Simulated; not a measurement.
Molecular dynamics of Ta$_{2}$N$_{2}$

System: Ta$_{2}$N$_{2}$.
Method: RKS r2SCAN/def2-SVP.

The geometry comes from this level: r2SCAN-D4/def2-TZVP. Figures and captions count atoms from 1; the log counts them from 0 in places.

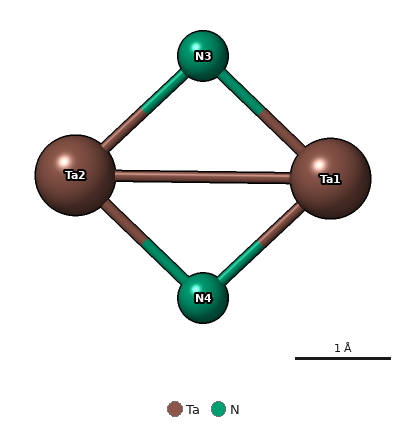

*The input geometry (ball-and-stick view, seen on its broad side; atoms are numbered from 1 in the order of the input). Sticks mark near contacts.*

Bond lengths as drawn: N–Ta 1.86 Å and Ta–Ta 2.71 Å.

**Input file**
```yaml
crystal:
  periodic: [false, false, false]
  atoms:
    - {symbol: Ta, position_ang: [1.352859, 0.013257, -0.058950]}
    - {symbol: Ta, position_ang: [-1.352814, -0.013334, 0.059941]}
    - {symbol: N, position_ang: [-0.008548, 1.277373, 0.092082]}
    - {symbol: N, position_ang: [0.008503, -1.277306, -0.093083]}
basis:
  gaussian: {orbitals: def2-SVP}
hamiltonian: {xc: {name: r2SCAN}}
md: {timestep: 2 fs, n_steps: 15, ensemble: nvt_langevin, temperature: 300, initial_velocities: maxwell_boltzmann, friction: 0.01, seed: 935}
scf: {omitted_lower_state_checks: [starts]}
```

Command:
```bash
dft run in.yaml --threads 4 --pin off --events-out ev --progress --plain --max-ram 3916MiB
```

**What the program printed**
```
Functional definition: r2SCAN
  name "r2SCAN"
  cite "Furness, Kaplan, Ning, Perdew & Sun, J. Phys. Chem. Lett. 11, 8208 (2020) doi:10.1021/acs.jpclett.0c02405"
  cite "Furness, Kaplan, Ning, Perdew & Sun, J. Phys. Chem. Lett. 11, 9248 (2020) doi:10.1021/acs.jpclett.0c03077"
  parent r2scan
  parameter k0 = 0.174
  parameter k1 = 0.065
  parameter a1 = 4.9479
  exchange = r2scan_x(k0 = k0, k1 = k1, a1 = a1)
  correlation = r2scan_c
these checks for a lower state are left out or cut short: starts
952 factors; their error is unknown
mean field evaluation 1: about -6052.1441 eV, gradient 1.1e2 eV
mean field evaluation 2: about -5795.4523 eV, gradient 2.7e2 eV
mean field evaluation 4: about -6077.4576 eV, gradient 2.1e1 eV
mean field evaluation 8: about -6078.8628 eV, gradient 8.3e-2 eV
mean field evaluation 16: about -6078.8001 eV, gradient 1.9e-4 eV
mean field -6078.80007944 eV, -223.3917825606 hartree, gradient 2.7e-5 eV, S^2 0.000000; 0 other end points of the search recorded, 0 dependent functions left out
the calculation of the forces begins
reference -6078.80009006 eV, -223.3917829511 hartree; 20, 20 occupied and 72, 72 virtual orbitals, 952 factors
md step     0: t =     0.00 fs  T =   225.0 K  F+E_penalty+E_count = -6078.80007944 eV  E_kin = 0.116334 eV  (36 SCF iters)
these checks for a lower state are left out or cut short: starts, cluster_reference, orbital_swaps, neighbouring_geometries, increment
952 factors; their error is unknown
mean field -6078.79156736 eV, -223.3914697476 hartree, gradient 2.7e-5 eV, S^2 0.000000; 0 other end points of the search recorded, 0 dependent functions left out
[... from here on the field's lines of each further geometry are left out, up to the last ...]
md step     1: t =     2.00 fs  T =   277.6 K  F+E_penalty+E_count = -6078.79156736 eV  E_kin = 0.143516 eV  (38 SCF iters)
md step     2: t =     4.00 fs  T =   248.0 K  F+E_penalty+E_count = -6078.76778695 eV  E_kin = 0.128209 eV  (38 SCF iters)
md step     3: t =     6.00 fs  T =   200.3 K  F+E_penalty+E_count = -6078.73566154 eV  E_kin = 0.103538 eV  (39 SCF iters)
md step     4: t =     8.00 fs  T =   155.6 K  F+E_penalty+E_count = -6078.70619283 eV  E_kin = 0.080459 eV  (39 SCF iters)
md step     5: t =    10.00 fs  T =   150.7 K  F+E_penalty+E_count = -6078.69392380 eV  E_kin = 0.077932 eV  (39 SCF iters)
md step     6: t =    12.00 fs  T =   164.1 K  F+E_penalty+E_count = -6078.70294056 eV  E_kin = 0.084833 eV  (39 SCF iters)
md step     7: t =    14.00 fs  T =   189.6 K  F+E_penalty+E_count = -6078.72532499 eV  E_kin = 0.098039 eV  (38 SCF iters)
md step     8: t =    16.00 fs  T =   274.1 K  F+E_penalty+E_count = -6078.75380214 eV  E_kin = 0.141726 eV  (38 SCF iters)
md step     9: t =    18.00 fs  T =   323.3 K  F+E_penalty+E_count = -6078.77941379 eV  E_kin = 0.167170 eV  (39 SCF iters)
md step    10: t =    20.00 fs  T =   312.7 K  F+E_penalty+E_count = -6078.79130713 eV  E_kin = 0.161657 eV  (38 SCF iters)
md step    11: t =    22.00 fs  T =   230.3 K  F+E_penalty+E_count = -6078.78606505 eV  E_kin = 0.119081 eV  (39 SCF iters)
md step    12: t =    24.00 fs  T =   135.6 K  F+E_penalty+E_count = -6078.77136233 eV  E_kin = 0.070087 eV  (38 SCF iters)
md step    13: t =    26.00 fs  T =    87.5 K  F+E_penalty+E_count = -6078.75829220 eV  E_kin = 0.045216 eV  (40 SCF iters)
md step    14: t =    28.00 fs  T =    94.9 K  F+E_penalty+E_count = -6078.75334424 eV  E_kin = 0.049043 eV  (38 SCF iters)
the calculation of the forces begins
reference -6078.75515126 eV, -223.3901314807 hartree; 20, 20 occupied and 72, 72 virtual orbitals, 952 factors
these checks for a lower state are left out or cut short: starts
952 factors; their error is unknown
mean field evaluation 128: about -6078.8197 eV, gradient 2.7e-1 eV
mean field -6078.75514062 eV, -223.3901310896 hartree, gradient 1.8e-5 eV, S^2 0.000000; 0 other end points of the search recorded, 0 dependent functions left out
the calculation of the forces begins
reference -6078.75515126 eV, -223.3901314807 hartree; 20, 20 occupied and 72, 72 virtual orbitals, 952 factors
md step    15: t =    30.00 fs  T =    85.0 K  F+E_penalty+E_count = -6078.75514062 eV  E_kin = 0.043960 eV  (40 SCF iters)
```

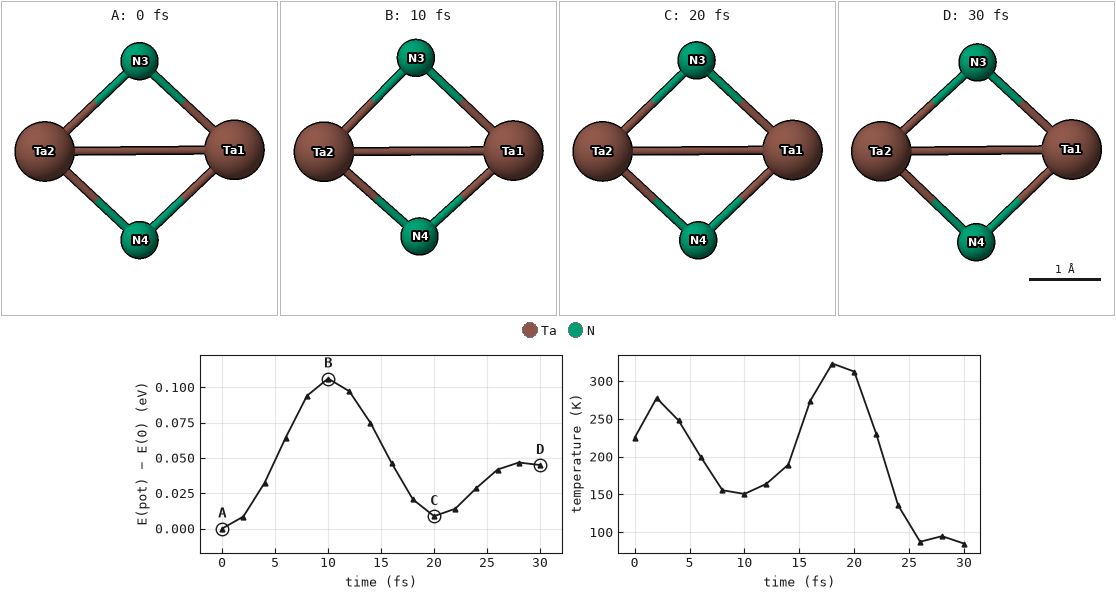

*Frames of the molecular dynamics (ball-and-stick, seen on its broad side) above the curves, on which the letters mark them.*

The trajectory kept here has 16 frames over 30 fs. The temperature starts at 225 K, ranges from 85 to 323 K and averages 193 K over the second half. The potential energy ends 0.045 eV above its first value. After an unweighted best fit of the last frame on the first, the root-mean-square displacement is 0.03 Å.

```
Total energy: -6078.75515126 eV, -223.3901314807 hartree
Atom 0 at     1.366909    -0.009518    -0.058176 Å, force     0.118152    -1.134781    -0.271947 eV/Å
Atom 1 at    -1.346958    -0.002325     0.079757 Å, force     0.580356    -0.732873    -0.253539 eV/Å
Atom 2 at     0.041829     1.238778     0.171267 Å, force    -0.572687     0.621273     0.182937 eV/Å
Atom 3 at    -0.008391    -1.298989    -0.264076 Å, force    -0.125822     1.246381     0.342549 eV/Å
Dipole moment:    -0.014504     0.035469     0.037336 e Å
Checks for a lower state left out: starts
```

**Trajectory as extended XYZ (Å, eV, eV/Å), 16 frames, from step=0 to step=15**
```
4
Properties=species:S:1:pos:R:3:forces:R:3 step=0 time_fs=0.0 energy=-6078.80008 temperature=225.0
Ta    1.3529    0.0133   -0.0590    0.1609   0.0024  -0.0084
Ta   -1.3528   -0.0133    0.0599   -0.1610  -0.0022   0.0056
N    -0.0085    1.2774    0.0921    0.0008   0.0012   0.0014
N     0.0085   -1.2773   -0.0931   -0.0007  -0.0014   0.0013
4
Properties=species:S:1:pos:R:3:forces:R:3 step=1 time_fs=2.0 energy=-6078.79157 temperature=277.6
Ta    1.3525    0.0107   -0.0594    0.2365   0.5672   0.0301
Ta   -1.3514   -0.0132    0.0607   -0.3570   0.3051   0.0365
N    -0.0159    1.2871    0.0998    0.1948  -0.2719  -0.0255
N     0.0126   -1.2597   -0.1018   -0.0743  -0.6004  -0.0411
4
Properties=species:S:1:pos:R:3:forces:R:3 step=2 time_fs=4.0 energy=-6078.76779 temperature=248.0
Ta    1.3526    0.0080   -0.0598    0.3171   1.1162   0.0736
Ta   -1.3500   -0.0131    0.0620   -0.5450   0.6233   0.0715
N    -0.0226    1.2970    0.1077    0.3684  -0.5553  -0.0530
N     0.0157   -1.2429   -0.1125   -0.1405  -1.1842  -0.0920
4
Properties=species:S:1:pos:R:3:forces:R:3 step=3 time_fs=6.0 energy=-6078.73566 temperature=200.3
Ta    1.3528    0.0051   -0.0602    0.3474   1.5868   0.1166
Ta   -1.3494   -0.0131    0.0635   -0.6607   0.9228   0.1041
N    -0.0284    1.3080    0.1130    0.5020  -0.8870  -0.0813
N     0.0170   -1.2298   -0.1242   -0.1886  -1.6227  -0.1394
4
Properties=species:S:1:pos:R:3:forces:R:3 step=4 time_fs=8.0 energy=-6078.70619 temperature=155.6
Ta    1.3529    0.0019   -0.0607    0.3333   1.9163   0.1515
Ta   -1.3491   -0.0130    0.0653   -0.7540   1.1093   0.1277
N    -0.0343    1.3166    0.1166    0.6330  -1.1563  -0.1041
N     0.0173   -1.2222   -0.1360   -0.2123  -1.8693  -0.1751
4
Properties=species:S:1:pos:R:3:forces:R:3 step=5 time_fs=10.0 energy=-6078.69392 temperature=150.7
Ta    1.3530   -0.0010   -0.0608    0.2706   2.0314   0.1707
Ta   -1.3483   -0.0121    0.0674   -0.8080   1.1202   0.1344
N    -0.0384    1.3207    0.1208    0.7491  -1.2990  -0.1178
N     0.0166   -1.2215   -0.1492   -0.2116  -1.8526  -0.1873
4
Properties=species:S:1:pos:R:3:forces:R:3 step=6 time_fs=12.0 energy=-6078.70294 temperature=164.1
Ta    1.3533   -0.0032   -0.0606    0.1578   1.9317   0.1686
Ta   -1.3475   -0.0107    0.0695   -0.7481   0.9874   0.1178
N    -0.0383    1.3208    0.1249    0.7960  -1.3510  -0.1215
N     0.0154   -1.2272   -0.1640   -0.2057  -1.5681  -0.1649
4
Properties=species:S:1:pos:R:3:forces:R:3 step=7 time_fs=14.0 energy=-6078.72533 temperature=189.6
Ta    1.3537   -0.0043   -0.0601    0.0057   1.6589   0.1457
Ta   -1.3471   -0.0095    0.0715   -0.6286   0.7717   0.0851
N    -0.0349    1.3170    0.1295    0.7838  -1.3088  -0.1160
N     0.0127   -1.2371   -0.1799   -0.1610  -1.1217  -0.1148
4
Properties=species:S:1:pos:R:3:forces:R:3 step=8 time_fs=16.0 energy=-6078.75380 temperature=274.1
Ta    1.3546   -0.0047   -0.0595   -0.1092   1.2592   0.1028
Ta   -1.3472   -0.0084    0.0729   -0.4532   0.4711   0.0340
N    -0.0278    1.3074    0.1351    0.7016  -1.1068  -0.0931
N     0.0102   -1.2489   -0.1963   -0.1392  -0.6236  -0.0438
4
Properties=species:S:1:pos:R:3:forces:R:3 step=9 time_fs=18.0 energy=-6078.77941 temperature=323.3
Ta    1.3562   -0.0051   -0.0589   -0.1019   0.7697   0.0393
Ta   -1.3475   -0.0076    0.0741   -0.2038   0.1298  -0.0341
N    -0.0157    1.2924    0.1406    0.4945  -0.7510  -0.0456
N     0.0092   -1.2614   -0.2117   -0.1888  -0.1486   0.0404
4
Properties=species:S:1:pos:R:3:forces:R:3 step=10 time_fs=20.0 energy=-6078.79131 temperature=312.7
Ta    1.3578   -0.0054   -0.0583   -0.0154   0.2175  -0.0404
Ta   -1.3480   -0.0070    0.0753    0.0581  -0.2071  -0.1073
N    -0.0014    1.2754    0.1458    0.2052  -0.3166   0.0173
N     0.0079   -1.2744   -0.2246   -0.2479   0.3062   0.1304
4
Properties=species:S:1:pos:R:3:forces:R:3 step=11 time_fs=22.0 energy=-6078.78607 temperature=230.3
Ta    1.3594   -0.0054   -0.0575    0.1179  -0.3121  -0.1241
Ta   -1.3484   -0.0059    0.0761    0.2923  -0.4861  -0.1743
N     0.0127    1.2606    0.1504   -0.1132   0.0945   0.0827
N     0.0061   -1.2856   -0.2367   -0.2969   0.7038   0.2157
4
Properties=species:S:1:pos:R:3:forces:R:3 step=12 time_fs=24.0 energy=-6078.77136 temperature=135.6
Ta    1.3610   -0.0054   -0.0570    0.2780  -0.7328  -0.1960
Ta   -1.3481   -0.0047    0.0766    0.4682  -0.6778  -0.2252
N     0.0251    1.2495    0.1545   -0.4048   0.4304   0.1404
N     0.0048   -1.2934   -0.2468   -0.3414   0.9802   0.2808
4
Properties=species:S:1:pos:R:3:forces:R:3 step=13 time_fs=26.0 energy=-6078.75829 temperature=87.5
Ta    1.3628   -0.0058   -0.0572    0.3367  -1.0013  -0.2441
Ta   -1.3473   -0.0039    0.0775    0.5661  -0.7736  -0.2535
N     0.0338    1.2431    0.1593   -0.5772   0.6076   0.1735
N     0.0025   -1.2984   -0.2543   -0.3256   1.1673   0.3241
4
Properties=species:S:1:pos:R:3:forces:R:3 step=14 time_fs=28.0 energy=-6078.75334 temperature=94.9
Ta    1.3650   -0.0072   -0.0577    0.2560  -1.1187  -0.2668
Ta   -1.3469   -0.0032    0.0787    0.6067  -0.7740  -0.2603
N     0.0392    1.2405    0.1651   -0.6221   0.6330   0.1824
N    -0.0024   -1.3002   -0.2597   -0.2406   1.2597   0.3446
4
Properties=species:S:1:pos:R:3:forces:R:3 step=15 time_fs=30.0 energy=-6078.75514 temperature=85.0
Ta    1.3669   -0.0095   -0.0582    0.1182  -1.1348  -0.2719
Ta   -1.3470   -0.0023    0.0798    0.5804  -0.7329  -0.2535
N     0.0418    1.2388    0.1713   -0.5727   0.6213   0.1829
N    -0.0084   -1.2990   -0.2641   -0.1258   1.2464   0.3425
```

**Summary**

```tsv
quantity	value
outcome	finished
mean temperature over the second half	193 K
trajectory	15 steps, 30 fs
ensemble	nvt_langevin
temperature in the input	300 K
time step	2 fs
potential energy (last step)	−6078.7552 eV
SCF solution under orbital rotations (last step)	stable
largest force (length of the vector) (last step)	1.299 eV/Å
dipole moment (last step)	0.26 D
hardware	4 threads of Arm Neoverse V2, 23 GiB of memory available, shared host
wall time	37 s (CPU time 2.3 min)
peak memory	0.3 GiB
```

**Remarks**

So short a trajectory is not equilibrated. The logged temperature at the start can lie below the typed one, since it is counted over all degrees of freedom. The mean temperature stays far from the 300 K of the thermostat over the second half: the run isn't equilibrated.
